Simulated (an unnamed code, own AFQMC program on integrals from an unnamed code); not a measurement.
# The vanadium atom (doublet): quantum Monte Carlo beside coupled cluster, def2-SVP, part 2 of 3

unnamed code, Gaussian basis, and an in-house AFQMC program on its integrals; all values are calculated; def2-SVP, frozen cores.

## (11) CCSDT(Q) on ROHF

in.yaml

```yaml
crystal:
  periodic: [false, false, false]
  atoms:
    - {symbol: V, position_ang: [0.000000, 0.000000, 0.000000]}
basis:
  gaussian: {orbitals: def2-SVP}
magnetization: {spin_polarized: false, initial_magnetization: 1}
correlation: {method: ccsdt_q, electrons: outside_noble_gas}
```

The run is started by

```sh
> dft run in.yaml --threads 1 --pin off --events-out ev --progress --plain --max-ram 1382MiB
```

What it wrote:

```text
Functional definition: HF
  name "HF"
  cite "Fock, Z. Phys. 61, 126 (1930) doi:10.1007/BF01340294"
  parent pbe
  exchange = exact_x
  correlation = 0
313 factors; integrals over basis functions are off by at most 4.0e-8 eV
mean field evaluation 1: about -25649.8885 eV, gradient 1.6e1 eV
mean field evaluation 2: about -25649.8886 eV, gradient 1.6e1 eV
mean field evaluation 4: about -25650.8580 eV, gradient 1.4e0 eV
mean field evaluation 8: about -25651.0021 eV, gradient 6.2e-1 eV
mean field evaluation 16: about -25651.0281 eV, gradient 1.8e-6 eV
mean field evaluation 32: about -25651.0218 eV, gradient 1.9e0 eV
mean field evaluation 64: about -25651.0104 eV, gradient 4.4e-1 eV
mean field evaluation 96: about -25651.0281 eV, gradient 3.3e-3 eV
mean field evaluation 128: about -25651.0281 eV, gradient 1.4e-6 eV
mean field evaluation 160: about -25651.0283 eV, gradient 1.1e-2 eV
mean field evaluation 192: about -25650.4830 eV, gradient 6.7e-5 eV
mean field evaluation 224: about -25651.0067 eV, gradient 2.5e0 eV
mean field evaluation 256: about -25649.1728 eV, gradient 1.5e1 eV
mean field evaluation 288: about -25650.7879 eV, gradient 1.8e0 eV
mean field evaluation 320: about -25650.0049 eV, gradient 1.6e1 eV
mean field evaluation 352: about -25650.4745 eV, gradient 8.0e-1 eV
mean field evaluation 384: about -25651.0283 eV, gradient 3.4e-3 eV
mean field evaluation 416: about -25650.4830 eV, gradient 4.6e-3 eV
mean field evaluation 448: about -25649.1288 eV, gradient 1.7e-2 eV
mean field evaluation 480: about -25651.0280 eV, gradient 5.8e-2 eV
mean field evaluation 512: about -25648.1372 eV, gradient 2.1e-3 eV
mean field evaluation 544: about -25650.0920 eV, gradient 1.6e1 eV
mean field evaluation 576: about -25651.0282 eV, gradient 5.0e-3 eV
mean field evaluation 608: about -25651.0281 eV, gradient 4.7e-3 eV
mean field evaluation 640: about -25651.0283 eV, gradient 5.3e-3 eV
mean field evaluation 672: about -25650.4830 eV, gradient 4.4e-4 eV
mean field evaluation 704: about -25650.4828 eV, gradient 6.6e-2 eV
mean field evaluation 736: about -25651.0283 eV, gradient 2.2e-2 eV
mean field evaluation 768: about -25651.0279 eV, gradient 2.6e-1 eV
mean field evaluation 800: about -25649.1289 eV, gradient 1.8e-2 eV
mean field evaluation 832: about -25648.7713 eV, gradient 4.9e0 eV
mean field evaluation 864: about -25648.8571 eV, gradient 6.7e-1 eV
mean field evaluation 896: about -25648.8515 eV, gradient 1.5e-3 eV
mean field evaluation 928: about -25646.4508 eV, gradient 2.8e1 eV
mean field evaluation 960: about -25650.6440 eV, gradient 1.8e0 eV
mean field evaluation 992: about -25650.4625 eV, gradient 2.0e0 eV
mean field evaluation 1024: about -25651.0283 eV, gradient 8.7e-3 eV
mean field evaluation 1056: about -25650.4694 eV, gradient 1.1e0 eV
mean field evaluation 1088: about -25649.5936 eV, gradient 2.3e0 eV
mean field evaluation 1120: about -25649.1286 eV, gradient 9.1e-3 eV
mean field evaluation 1152: about -25648.8515 eV, gradient 1.6e-4 eV
mean field evaluation 1184: about -25649.2941 eV, gradient 1.4e1 eV
mean field evaluation 1216: about -25650.4828 eV, gradient 6.7e-2 eV
mean field evaluation 1248: about -25648.9635 eV, gradient 1.8e0 eV
mean field evaluation 1280: about -25650.7952 eV, gradient 1.5e0 eV
mean field evaluation 1312: about -25650.4814 eV, gradient 3.3e-1 eV
mean field evaluation 1344: about -25651.0283 eV, gradient 2.6e-2 eV
mean field evaluation 1376: about -25649.1286 eV, gradient 2.3e-4 eV
mean field evaluation 1408: about -25649.1286 eV, gradient 1.9e-4 eV
mean field -25651.02826571 eV, -942.6579018735 hartree, gradient 5.2e-9 eV, S^2 0.750000; 20 other end points of the search recorded, 0 dependent functions left out
[... 15 lines left out ...]
determinant -25651.02826571 eV, -942.6579018735 hartree, with singles and doubles -25652.91196030 eV, -942.7271263730 hartree
determinant -25651.02820130 eV, -942.6578995065 hartree, with singles and doubles -25652.91149197 eV, -942.7271091620 hartree
determinant -25651.02813541 eV, -942.6578970850 hartree, with singles and doubles -25652.91101330 eV, -942.7270915710 hartree
determinant -25651.02807120 eV, -942.6578947252 hartree, with singles and doubles -25652.91054973 eV, -942.7270745355 hartree
determinant -25650.48300164 eV, -942.6378637885 hartree, with singles and doubles -25652.70118907 eV, -942.7193806731 hartree
determinant -25649.12857572 eV, -942.5880895540 hartree, with singles and doubles -25650.98760655 eV, -942.6564076769 hartree
determinant -25648.85147724 eV, -942.5779063727 hartree, with singles and doubles -25651.65916122 eV, -942.6810868559 hartree
determinant -25648.13721683 eV, -942.5516577867 hartree, with singles and doubles -25650.52213592 eV, -942.6393019468 hartree
determinant -25651.02826571 eV, -942.6579018735 hartree, with singles and doubles -25652.91742339 eV, -942.7273271375 hartree
determinant -25651.02820130 eV, -942.6578995065 hartree, with singles and doubles -25652.91701039 eV, -942.7273119603 hartree
determinant -25651.02813541 eV, -942.6578970850 hartree, with singles and doubles -25652.91662967 eV, -942.7272979688 hartree
determinant -25651.02807120 eV, -942.6578947252 hartree, with singles and doubles -25652.91624220 eV, -942.7272837295 hartree
determinant -25650.48300164 eV, -942.6378637885 hartree, with no singles and doubles
unrestricted determinant -25652.15535888 eV, -942.6993217833 hartree, S^2 1.7550
9 core orbitals not correlated: weight in the atoms' cores, before any rotation towards them, 1.000 or more for the frozen orbitals, at most 0.000 for the correlated occupied ones
[... 1 line left out ...]
second order -1.23463714 eV of doubles, -0.00258259 eV of singles
[... 323 lines left out ...]
the amplitudes didn't converge, or were refused; trying again from the screening CCSD amplitudes
[... 330 lines left out ...]
Error: not converged in 300 cycles: update norm 1.777e-3, energy change -2.613e-4 eV, smallest ratio of the change in the update to the step in singles and doubles: 1.1e-4
```

It took 12 s on 1 thread of AMD EPYC 9R45 (Zen 5), shared host.

The run did not converge; it gives no energy for the table.

## (12) CCSDTQ on ROHF

in.yaml: that of step 11 with these lines changed.

```diff
@@ -7,2 +7,2 @@
 magnetization: {spin_polarized: false, initial_magnetization: 1}
-correlation: {method: ccsdt_q, electrons: outside_noble_gas}
+correlation: {method: ccsdtq, electrons: outside_noble_gas}
```

The command is unchanged.

What it wrote:

```text
Functional definition: HF
  name "HF"
  cite "Fock, Z. Phys. 61, 126 (1930) doi:10.1007/BF01340294"
  parent pbe
  exchange = exact_x
  correlation = 0
313 factors; integrals over basis functions are off by at most 4.0e-8 eV
mean field evaluation 1: about -25649.8885 eV, gradient 1.6e1 eV
mean field evaluation 2: about -25649.8886 eV, gradient 1.6e1 eV
mean field evaluation 4: about -25650.8580 eV, gradient 1.4e0 eV
mean field evaluation 8: about -25651.0021 eV, gradient 6.2e-1 eV
mean field evaluation 16: about -25651.0281 eV, gradient 1.8e-6 eV
mean field evaluation 32: about -25651.0218 eV, gradient 1.9e0 eV
mean field evaluation 64: about -25651.0104 eV, gradient 4.4e-1 eV
mean field evaluation 96: about -25651.0281 eV, gradient 3.3e-3 eV
mean field evaluation 128: about -25651.0281 eV, gradient 1.4e-6 eV
mean field evaluation 160: about -25651.0283 eV, gradient 1.1e-2 eV
mean field evaluation 192: about -25650.4830 eV, gradient 6.7e-5 eV
mean field evaluation 224: about -25651.0067 eV, gradient 2.5e0 eV
mean field evaluation 256: about -25649.1728 eV, gradient 1.5e1 eV
mean field evaluation 288: about -25650.7879 eV, gradient 1.8e0 eV
mean field evaluation 320: about -25650.0049 eV, gradient 1.6e1 eV
mean field evaluation 352: about -25650.4745 eV, gradient 8.0e-1 eV
mean field evaluation 384: about -25651.0283 eV, gradient 3.4e-3 eV
mean field evaluation 416: about -25650.4830 eV, gradient 4.6e-3 eV
mean field evaluation 448: about -25649.1288 eV, gradient 1.7e-2 eV
mean field evaluation 480: about -25651.0280 eV, gradient 5.8e-2 eV
mean field evaluation 512: about -25648.1372 eV, gradient 2.1e-3 eV
mean field evaluation 544: about -25650.0920 eV, gradient 1.6e1 eV
mean field evaluation 576: about -25651.0282 eV, gradient 5.0e-3 eV
mean field evaluation 608: about -25651.0281 eV, gradient 4.7e-3 eV
mean field evaluation 640: about -25651.0283 eV, gradient 5.3e-3 eV
mean field evaluation 672: about -25650.4830 eV, gradient 4.4e-4 eV
mean field evaluation 704: about -25650.4828 eV, gradient 6.6e-2 eV
mean field evaluation 736: about -25651.0283 eV, gradient 2.2e-2 eV
mean field evaluation 768: about -25651.0279 eV, gradient 2.6e-1 eV
mean field evaluation 800: about -25649.1289 eV, gradient 1.8e-2 eV
mean field evaluation 832: about -25648.7713 eV, gradient 4.9e0 eV
mean field evaluation 864: about -25648.8571 eV, gradient 6.7e-1 eV
mean field evaluation 896: about -25648.8515 eV, gradient 1.5e-3 eV
mean field evaluation 928: about -25646.4508 eV, gradient 2.8e1 eV
mean field evaluation 960: about -25650.6440 eV, gradient 1.8e0 eV
mean field evaluation 992: about -25650.4625 eV, gradient 2.0e0 eV
mean field evaluation 1024: about -25651.0283 eV, gradient 8.7e-3 eV
mean field evaluation 1056: about -25650.4694 eV, gradient 1.1e0 eV
mean field evaluation 1088: about -25649.5936 eV, gradient 2.3e0 eV
mean field evaluation 1120: about -25649.1286 eV, gradient 9.1e-3 eV
mean field evaluation 1152: about -25648.8515 eV, gradient 1.6e-4 eV
mean field evaluation 1184: about -25649.2941 eV, gradient 1.4e1 eV
mean field evaluation 1216: about -25650.4828 eV, gradient 6.7e-2 eV
mean field evaluation 1248: about -25648.9635 eV, gradient 1.8e0 eV
mean field evaluation 1280: about -25650.7952 eV, gradient 1.5e0 eV
mean field evaluation 1312: about -25650.4814 eV, gradient 3.3e-1 eV
mean field evaluation 1344: about -25651.0283 eV, gradient 2.6e-2 eV
mean field evaluation 1376: about -25649.1286 eV, gradient 2.3e-4 eV
mean field evaluation 1408: about -25649.1286 eV, gradient 1.9e-4 eV
mean field -25651.02826571 eV, -942.6579018735 hartree, gradient 5.2e-9 eV, S^2 0.750000; 20 other end points of the search recorded, 0 dependent functions left out
[... 15 lines left out ...]
determinant -25651.02826571 eV, -942.6579018735 hartree, with singles and doubles -25652.91196030 eV, -942.7271263730 hartree
determinant -25651.02820130 eV, -942.6578995065 hartree, with singles and doubles -25652.91149197 eV, -942.7271091620 hartree
determinant -25651.02813541 eV, -942.6578970850 hartree, with singles and doubles -25652.91101330 eV, -942.7270915710 hartree
determinant -25651.02807120 eV, -942.6578947252 hartree, with singles and doubles -25652.91054973 eV, -942.7270745355 hartree
determinant -25650.48300164 eV, -942.6378637885 hartree, with singles and doubles -25652.70118907 eV, -942.7193806731 hartree
determinant -25649.12857572 eV, -942.5880895540 hartree, with singles and doubles -25650.98760655 eV, -942.6564076769 hartree
determinant -25648.85147724 eV, -942.5779063727 hartree, with singles and doubles -25651.65916122 eV, -942.6810868559 hartree
determinant -25648.13721683 eV, -942.5516577867 hartree, with singles and doubles -25650.52213592 eV, -942.6393019468 hartree
determinant -25651.02826571 eV, -942.6579018735 hartree, with singles and doubles -25652.91742339 eV, -942.7273271375 hartree
determinant -25651.02820130 eV, -942.6578995065 hartree, with singles and doubles -25652.91701039 eV, -942.7273119603 hartree
determinant -25651.02813541 eV, -942.6578970850 hartree, with singles and doubles -25652.91662967 eV, -942.7272979688 hartree
determinant -25651.02807120 eV, -942.6578947252 hartree, with singles and doubles -25652.91624220 eV, -942.7272837295 hartree
determinant -25650.48300164 eV, -942.6378637885 hartree, with no singles and doubles
unrestricted determinant -25652.15535888 eV, -942.6993217833 hartree, S^2 1.7550
9 core orbitals not correlated: weight in the atoms' cores, before any rotation towards them, 1.000 or more for the frozen orbitals, at most 0.000 for the correlated occupied ones
[... 1 line left out ...]
second order -1.23463714 eV of doubles, -0.00258259 eV of singles
[... 322 lines left out ...]
the amplitudes didn't converge, or were refused; trying again from the screening CCSD amplitudes
[... 319 lines left out ...]
Error: not converged in 300 cycles: update norm 4.399e-3, energy change -4.398e-3 eV, smallest ratio of the change in the update to the step in singles and doubles: 4.5e-4
```

Wall time 82 s (1 thread of AMD EPYC 9R45 (Zen 5), shared host).

The run did not converge; it gives no energy for the table.

## (13) Phaseless AFQMC, CISD trial on ROHF

It reads the integrals that the CCSD(T) run on this determinant wrote.

The run is started by

```sh
> afqmc ham --method phaseless --trial cisd --walkers 130 --populations 1 --least-time 40 --time-step 0.005 --steps-per-block 50 --equilibration-blocks 40 --max-blocks 300 --target-error 0.00027 --factor-cut 1e-05 --start spin_pure --seed 7603 --release-times 0.24,0.51,0.99,1.62,2.4 --release-step 0.03 --release-every 4 --taylor-order 6
```

What it wrote:

```text
orbitals 22  electrons 3 2  factors 176 of 233
reference energy -942.65790169 Eh
CCSD correlation -0.06942068 Eh in 29 cycles, weight of the determinant in the CISD state 0.8678
energy of the start -942.727322 Eh
 block  time / (1/Eh)  mean weight  energy / Eh
     1     0.250  1.0005  -942.727164
     2     0.500  0.9995  -942.727246
     3     0.750  1.0010  -942.727509
     4     1.000  0.9988  -942.727541
     5     1.250  1.0001  -942.727571
     6     1.500  0.9998  -942.727874
     7     1.750  1.0001  -942.727814
     8     2.000  1.0007  -942.727981
     9     2.250  1.0007  -942.728280
    10     2.500  0.9992  -942.728423
    17     4.250  1.0000  -942.729983
    25     6.250  1.0007  -942.729805
    33     8.250  1.0006  -942.732015
    41    10.250  1.0007  -942.730494
    49    12.250  1.0002  -942.729608
    57    14.250  1.0000  -942.729483
    65    16.250  1.0002  -942.729983
    73    18.250  1.0004  -942.724828
    81    20.250  0.9999  -942.733794
    89    22.250  1.0003  -942.731064
    97    24.250  1.0012  -942.733595
   105    26.250  1.0016  -942.729987
   113    28.250  1.0014  -942.729888
   121    30.250  0.9998  -942.730735
   129    32.250  0.9991  -942.732800
   137    34.250  0.9990  -942.726489
   145    36.250  0.9994  -942.730589
   153    38.250  0.9990  -942.725084
   161    40.250  1.0015  -942.732756
   169    42.250  1.0017  -942.729821
   177    44.250  0.9985  -942.728497
   185    46.250  0.9997  -942.727870
   193    48.250  1.0000  -942.727834
   201    50.250  0.9965  -942.730938
   209    52.250  1.0013  -942.733430
   217    54.250  1.0006  -942.730281
   225    56.250  1.0002  -942.726614
   233    58.250  1.0003  -942.730419
   241    60.250  0.9925  -942.734496
   249    62.250  0.9994  -942.733006
   257    64.250  0.9998  -942.730276
   265    66.250  1.0017  -942.727063
   273    68.250  1.0014  -942.728690
   281    70.250  1.0014  -942.737527
   289    72.250  1.0018  -942.732506
   297    74.250  1.0002  -942.732585
   305    76.250  0.9980  -942.734178
   313    78.250  1.0012  -942.731396
   321    80.250  1.0003  -942.733653
   329    82.250  0.9990  -942.739224
   337    84.250  1.0013  -942.729561
blocks merged  error / Eh  count
     1  0.000192  300
     2  0.000229  150
     4  0.000279  75
     8  0.000333  37
    16  0.000313  18
    32  0.000382  9
released: time / (1/Eh)  energy / Eh  error  mean overlap
  0.24  -942.731212  0.000490  0.9981
  0.51  -942.732069  0.000453  0.9987
  0.99  -942.732843  0.000586  0.9905
  1.62  -942.732955  0.000775  0.9760
  2.40  -942.732632  0.000927  0.9703
energy -942.731483 +/- 0.000333 Eh
```

Energy -25653.0305 ± 0.0091 eV. Caveats: constraint bias not in the error.

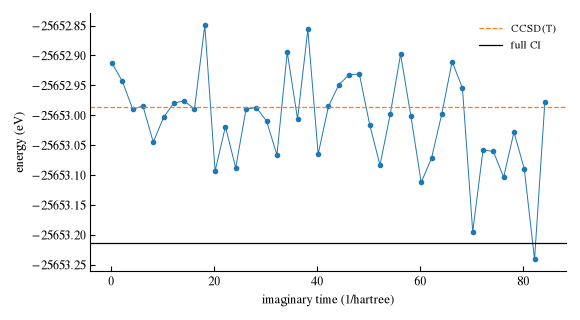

Block energies along the walk.

[end of part 2 of 3]
